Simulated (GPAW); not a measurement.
# Si: electron bands

Si in the hexagonal space group P6₃/mmc; a = 3.831 Å and c = 6.333 Å. The bands below were computed with LDA in GPAW (a plane-wave cutoff of 450 eV). Dots are the computed points. Zero is the top of the valence band.

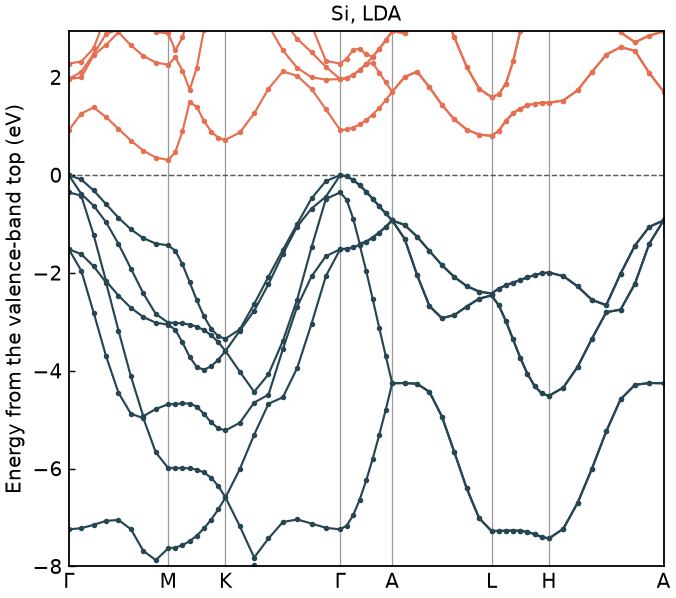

On the lines shown, the highest filled state is at Γ, the lowest empty one at M. The gap between them is 0.31 eV and indirect; the smallest vertical gap is 0.92 eV, at Γ. LDA as a rule gives too small a gap, so the measured one is probably larger. This is not the usual form of Si, which has the space group Fd3̄m.

| point | highest filled (eV) | lowest empty (eV) | difference (eV) |
| --- | --- | --- | --- |
| Γ | 0.00 | 0.92 | 0.92 |
| M | −1.44 | 0.31 | 1.75 |
| K | −3.34 | 0.72 | 4.07 |
| A | −0.93 | 1.71 | 2.63 |
| L | −2.42 | 0.80 | 3.22 |
| H | −1.99 | 1.48 | 3.48 |

Wall times in the study that this comes from, which may hold more runs than are used here (GPAW, LDA, Si, 4 atoms, cutoff 450 eV), all on 4 MPI ranks of AMD EPYC 9R14 (Zen 4), shared host:

| run | k-mesh | wall time |
| --- | --- | --- |
| SCF | 6×6×4 | 6.1 s |
| bands | – | 9.5 s |

Each time is that of one step. Some steps read the files of earlier runs, which need not all be listed here.
